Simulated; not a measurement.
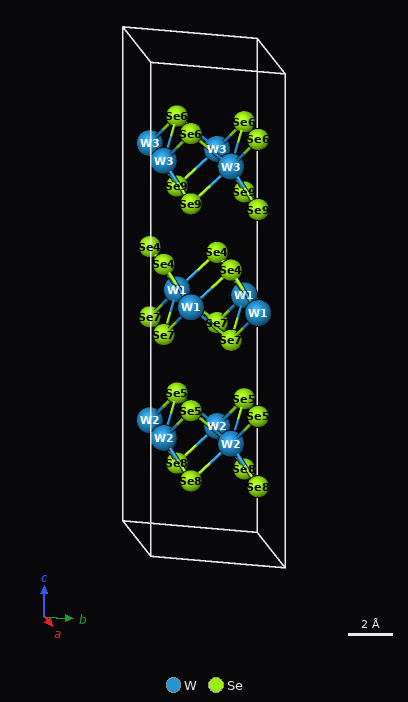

The input geometry (ball-and-stick view of the 2 × 2 repeat of the cell, with the vacuum cut short, seen slightly off an axis; atoms are numbered from 1 in the order of the input). An atom can appear more than once, as a periodic image. Near neighbours in the periodic cell (some may lie outside the picture): W has 6 Se at 2.52 Å; Se has 3 W at 2.52 Å.

# Run report: WSe₂, single-point calculation

WSe₂ (9 atoms in the cell), computed with DFT, PBEsol, plane waves, PAW, no spin polarisation.

The structure derives from a Materials Project entry. Figures and captions count atoms from 1; the log counts them from 0 in places.

### Input file
```yaml
crystal:
  lattice:
    - [-3.2709028788, 0.0, 0.0]
    - [-1.6354514394, -2.8326849863, 0.0]
    - [0.0, 0.0, 29.1847502894]
  atoms:
    - { symbol: W, position: [0.6666666667, 0.6666666667, 0.0] }
    - { symbol: W, position: [0.3333333333, 0.3333333333, 0.7734641477] }
    - { symbol: W, position: [0.3333333333, 0.3333333333, 0.2265358523] }
    - { symbol: Se, position: [0.3333333333, 0.3333333333, 0.0573689698] }
    - { symbol: Se, position: [0.6666666667, 0.6666666667, 0.8308402942] }
    - { symbol: Se, position: [0.6666666667, 0.6666666667, 0.2838341691] }
    - { symbol: Se, position: [0.3333333333, 0.3333333333, 0.9426310302] }
    - { symbol: Se, position: [0.6666666667, 0.6666666667, 0.7161658309] }
    - { symbol: Se, position: [0.6666666667, 0.6666666667, 0.1691597058] }
basis:
  ecutwfc: 420
kpoints:
  mp_grid: { grid: [9, 9, 1] }
hamiltonian:
  xc: pbesol
scf:
  occupations: { method: gaussian, width: 0.05 }
  algorithm: direct_min
output:
  forces: true
  eigenvalues: true
  stress: true
```

Launch command:
```bash
dft run input.yaml --threads 2 --pin off --max-ram 5120MiB --backend cpu --events-out ev --progress --plain --runs-dir out
```

### What the program printed
```
Engine: dft, x86_64-unknown-linux-gnu
Pseudopotentials: kind: paw
Pseudopotential: W, paw, valence charge 14, recommended cutoff 420 eV (normal), W.paw
Pseudopotential: Se, paw, valence charge 16, recommended cutoff 420 eV (normal), Se.paw
Functional definition: PBEsol
  exchange = pbesol_x
  correlation = pbesol_c
Crystal: 9 atoms, lattice volume = 270.409 Å³
Basis set: ecut = 420 eV, 5413 PW (Γ), exchange–correlation on 48×48×400 points (8 copies of the dense FFT grid, shifted against one another)
Bands: 83, of which v1, the nominal top of the filled ones, is band 69 counted from 1 (68 counted from 0)
Symmetry: 12 space group operations
Space group: P-6m2 (ITA 187), of the structure as read, at distance tolerance 6.5e-5 Å
k-points: 12 of 81 (time reversal used)
Non-local potential: W, projectors of the file, l = 0: 3, l = 1: 2, l = 2: 2, l = 3: 1
Non-local potential: Se, projectors of the file, l = 0: 2, l = 1: 2, l = 2: 3, l = 3: 1
PAW form: soft (Blöchl's): semilocal exchange-correlation on the pseudo side does not see the compensation charge
PAW frozen core: W, regenerated for the run's functional, and the local potential with it (the file was generated under x = pbe(κ = 0.804, μ = 0.2195149727645171), c = pbe(β = 0.06672455060314922))
PAW frozen core: Se, regenerated for the run's functional, and the local potential with it (the file was generated under x = pbe(κ = 0.804, μ = 0.2195149727645171), c = pbe(β = 0.06672455060314922))
PAW one-centre angular grid: W, 590 points (default); XC on 64 Gauss nodes
PAW one-centre angular grid: Se, 590 points (default); XC on 64 Gauss nodes
Initial density: superposition of atomic densities (neutral atoms: chi_scale 0, normalization atom), corrected by the library's trained network
Initial wavefunctions: pseudopotential atomic-orbital guess
Functional: x = pbesol(κ = 0.804, μ = 0.12345679012345678), c = pbesol(β = 0.046)
SCF iter   1: F=—  HF=-63320.255496 eV  |F-HF|=—  |Δ(HF+E_count)|=         —  Δρ=4.40e-3  dr2=9.78e-2  ethr=1.77e-3  ⟨swp⟩=7.4  Hψ=3904  notcnv=0
preconditioner: auto → Resta (q_TF=auto, 2.439 Å⁻¹)  ε∞=4.6  [insulator: Δε(μ)=1.307 eV  Ē_g=8.759 eV  σ=0.050 eV  W_gap=1.00  n_scr=76 (ndim 8)  ℏωp=16.6 eV  f_vac=0.343  D(μ)=0.00/eV (n_scr^D=0)  ε∞_Penn≈4.6  vacuum switching on, ρ_ref=5.6e-3 e/Å³]
iter 2 solved again at ethr=4.17e-6 eV; its pass at ethr=7.09e-5 eV (dr2=5.75e-3 eV) is discarded
SCF iter   2: F=—  HF=-63320.262456 eV  |F-HF|=—  |Δ(HF+E_count)|=   6.96e-3  Δρ=9.16e-4  dr2=5.87e-3  ethr=4.17e-6  ⟨swp⟩=3.5  Hψ=4511  notcnv=0  defer=1
SCF iter   3: F=—  HF=-63320.259748 eV  |F-HF|=—  |Δ(HF+E_count)|=   2.71e-3  Δρ=3.46e-4  dr2=1.12e-3  ethr=4.17e-6  ⟨swp⟩=3.9  Hψ=2144  notcnv=0  defer=1
SCF iter   4: F=—  HF=-63320.259551 eV  |F-HF|=—  |Δ(HF+E_count)|=   1.97e-4  Δρ=6.55e-5  dr2=7.28e-5  ethr=8.09e-7  ⟨swp⟩=3.0  Hψ=1860  notcnv=0
SCF iter   5: F=—  HF=-63320.259557 eV  |F-HF|=—  |Δ(HF+E_count)|=   6.02e-6  Δρ=3.60e-5  dr2=9.58e-6  ethr=5.27e-8  ⟨swp⟩=4.0  Hψ=2651  notcnv=0
SCF iter   6: F=—  HF=-63320.259555 eV  |F-HF|=—  |Δ(HF+E_count)|=   2.50e-6  Δρ=1.45e-5  dr2=3.34e-6  ethr=6.94e-9  ⟨swp⟩=3.1  Hψ=2337  notcnv=0
SCF iter   7: F=—  HF=-63320.259554 eV  |F-HF|=—  |Δ(HF+E_count)|=   7.68e-7  Δρ=2.44e-6  dr2=6.56e-8  ethr=2.42e-9  ⟨swp⟩=2.0  Hψ=1825  notcnv=0
SCF iter   8: F=-63320.259554 eV  HF=-63320.259554 eV  |F-HF|=3.57e-10  |Δ(HF+E_count)|=   2.37e-9  Δρ=2.83e-7  dr2=2.57e-10  ethr=4.75e-11  ⟨swp⟩=3.8  Hψ=1994  notcnv=0
SCF 1 converged in 8 iterations: F = -63320.259554 eV  dr2 = 2.57e-10
  Residual-converged pass: ⟨swp⟩=3.3  Hψ=2305  notcnv=0  max |occ|·‖R‖ = 6.6e-6 eV (tolerance 6.7e-6 eV)  dr2=5.69e-10  dr2_onsite=1.21e-10  max |Δocc| = 5.2e-84
  greatest PAW one-centre occupation: 1.000 electrons in one spin orbital (limit 2), on the Se atom at site 6 (counted from 0), in its partial waves of l = 2
SCF converged after 8 iterations
Stability not checked: this state was not tested for a lower state beside it, because a direct minimisation reached the state, and no test of it is asked (direct_minimisation; see scf.lower_state_search)
Free energy (F): -63320.259554 eV
Harris-Foulkes:  -63320.259554 eV  (|F-HF|=3.57e-10)
Internal energy: -63320.259554 eV  (E = F + TS)
E sigma→0 (E₀):  -63320.259554 eV
Fermi energy:    7.554814 eV
--- Per-component energies (eV) ---
  E_band       = -3337.584237
  E_kinetic    = 2070.187772
  E_local      = -119941.120110  (includes V_loc(G=0)·N_el)
  E_nonlocal   = -3543.137428
  E_hartree    = 59231.690342
  E_xc         = -1419.240346
  E_vxc        = -1309.190434  (∫ρ·V_xc dr)
  E_paw        = -36516.935157  (= ΣΔE_a)
  E_vpaw       = 922.299672  (= ΣTr[D̂ρ^β])
  E_aug_tail   = -0.003839  (compensation charges beyond the density's cutoff)
  E_ewald      = 36791.583132
  E_core_change = 6.716079  (= ΣΔE_core)
  E_smearing   = -0.000000  (= −TS)
  E_closure    = -0.000000  (closes the sum)
  Σ components = -63320.259554   (vs F -63320.259554, Δ=0.00e0)
--- Forces (eV/Å), atoms counted from 1 ---
  atom   1  W     -0.00000000    -0.00000000    -0.00000000
  atom   2  W      0.00000000     0.00000000    -0.00071785
  atom   3  W      0.00000000     0.00000000     0.00071785
  atom   4  Se     0.00000000     0.00000000     0.00041202
  atom   5  Se    -0.00000000    -0.00000000     0.00144915
  atom   6  Se    -0.00000000    -0.00000000    -0.00005879
  atom   7  Se     0.00000000     0.00000000    -0.00041202
  atom   8  Se    -0.00000000    -0.00000000     0.00005879
  atom   9  Se    -0.00000000    -0.00000000    -0.00144915
  max |Σ_I F_I| component: 2.78e-17 eV/Å
--- Stress (GPa, compression-positive) ---
       -0.006059      -0.000000      -0.000000
       -0.000000      -0.006059       0.000000
       -0.000000       0.000000      -0.002770
  P = ⅓ Tr σ = -0.0050 GPa (-0.050 kbar)
--- Band table (eV; the first three rows and the last of 12) ---
  k-point 0: bands = ["-67.1277", "-67.1251", "-67.1251", "-40.8015", "-40.8015", "-40.8009", "-40.8009", "-40.7963", "-40.7963", "-40.7963", "-40.7963", "-40.7834", "-40.7834", "-40.7834", "-40.7834", "-40.7723", "-40.7723", "-40.7711", "-40.7711", "-40.7668", "-40.7668", "-40.7668", "-40.7668", "-40.7604", "-40.7582", "-40.7545", "-40.7545", "-40.7502", "-40.7502", "-40.7502", "-40.7502", "-40.7362", "-40.7362", "-31.4286", "-31.4262", "-31.4262", "-31.2739", "-31.2739", "-31.2713", "-31.2713", "-31.2712", "-31.2712", "-8.2287", "-8.1563", "-8.0872", "-6.9867", "-6.8581", "-6.7493", "0.0628", "0.3911", "0.7387", "3.7492", "4.4110", "4.4110", "4.4160", "4.4160", "4.4197", "4.4197", "4.4443", "5.2672", "5.5637", "5.5637", "5.5794", "5.5794", "5.5923", "5.5923", "6.0890", "6.5998", "6.8874", "9.7818", "9.7818", "9.7984", "9.7984", "9.8162", "9.8162", "9.9341", "9.9341", "9.9972", "9.9972", "10.0438", "10.0438", "11.2242", "11.4112"]
  k-point 1: bands = ["-67.1264", "-67.1238", "-67.1238", "-40.8014", "-40.8010", "-40.8009", "-40.8003", "-40.7963", "-40.7963", "-40.7957", "-40.7957", "-40.7834", "-40.7834", "-40.7828", "-40.7828", "-40.7724", "-40.7724", "-40.7714", "-40.7712", "-40.7671", "-40.7671", "-40.7669", "-40.7669", "-40.7601", "-40.7579", "-40.7543", "-40.7543", "-40.7504", "-40.7504", "-40.7502", "-40.7502", "-40.7359", "-40.7359", "-31.4224", "-31.4200", "-31.4200", "-31.3038", "-31.3012", "-31.3012", "-31.2808", "-31.2782", "-31.2782", "-8.0382", "-7.9662", "-7.8974", "-6.8849", "-6.7617", "-6.6584", "0.3037", "0.6290", "0.9785", "3.5431", "3.8580", "3.8695", "3.8783", "4.1044", "4.5724", "4.5925", "4.6009", "4.6080", "5.2516", "5.2705", "5.2863", "5.4681", "5.5378", "5.7957", "6.1026", "6.4911", "6.6608", "9.2349", "9.3219", "9.4125", "9.4341", "9.5471", "9.5495", "9.6698", "9.7434", "9.8137", "10.0828", "10.1263", "10.1523", "11.6211", "11.8901"]
  k-point 2: bands = ["-67.1230", "-67.1204", "-67.1204", "-40.8013", "-40.8011", "-40.7995", "-40.7990", "-40.7963", "-40.7963", "-40.7943", "-40.7943", "-40.7834", "-40.7834", "-40.7814", "-40.7814", "-40.7727", "-40.7726", "-40.7723", "-40.7713", "-40.7676", "-40.7676", "-40.7671", "-40.7671", "-40.7595", "-40.7572", "-40.7536", "-40.7536", "-40.7509", "-40.7509", "-40.7504", "-40.7504", "-40.7352", "-40.7352", "-31.4067", "-31.4043", "-31.4043", "-31.3788", "-31.3762", "-31.3762", "-31.2982", "-31.2956", "-31.2956", "-7.5102", "-7.4412", "-7.3746", "-6.6041", "-6.4974", "-6.4103", "0.9205", "1.2219", "1.5586", "2.6843", "2.7151", "2.7589", "2.9977", "3.3233", "3.5207", "4.6248", "4.6480", "4.6688", "4.9781", "5.0561", "5.0770", "5.0939", "5.1721", "5.4749", "5.8564", "5.9477", "5.9744", "8.4878", "8.7433", "9.0557", "9.2375", "9.3159", "9.3676", "9.3879", "9.6255", "9.8376", "10.6033", "10.6933", "10.7652", "12.2912", "12.5452"]
  k-point 11: bands = ["-67.1150", "-67.1123", "-67.1123", "-40.7996", "-40.7983", "-40.7981", "-40.7980", "-40.7940", "-40.7940", "-40.7932", "-40.7932", "-40.7810", "-40.7810", "-40.7803", "-40.7803", "-40.7743", "-40.7734", "-40.7724", "-40.7722", "-40.7686", "-40.7686", "-40.7680", "-40.7680", "-40.7580", "-40.7555", "-40.7520", "-40.7520", "-40.7518", "-40.7518", "-40.7513", "-40.7513", "-40.7336", "-40.7336", "-31.4627", "-31.4602", "-31.4602", "-31.4342", "-31.4316", "-31.4316", "-31.3690", "-31.3665", "-31.3665", "-5.7666", "-5.7579", "-5.7579", "-5.6824", "-5.6717", "-5.6717", "1.1881", "1.2460", "1.3014", "1.3652", "1.3831", "1.3894", "2.2074", "2.2953", "2.3691", "2.8624", "2.8713", "2.9936", "3.3181", "3.4231", "3.4897", "4.3509", "4.3930", "4.4197", "6.6620", "6.7416", "6.8190", "8.4457", "8.4470", "8.4471", "9.1321", "9.5122", "9.9039", "10.2543", "10.2838", "10.3442", "11.6219", "11.6859", "11.8331", "12.6734", "12.7366"]
```

### Results in brief

```tsv
quantity	value
outcome	converged
space group (tolerance 0.01 Å)	P-6m2 (187)
electrons treated	138
free energy	−63320.2596 eV
Fermi energy	7.555 eV
gap on the k-point mesh	1.34 eV
pressure	0.00 GPa
largest force (length of the vector)	0.001 eV/Å
hardware	2 threads of Intel Xeon (Granite Rapids), 192 GiB of memory available, shared host
wall time	31 s (CPU time 60 s)
peak memory	1 GiB
```

### Remarks

Settings chosen away from the usual ones: scf.algorithm set to direct_min. Spin–orbit coupling is left out, which matters for W.
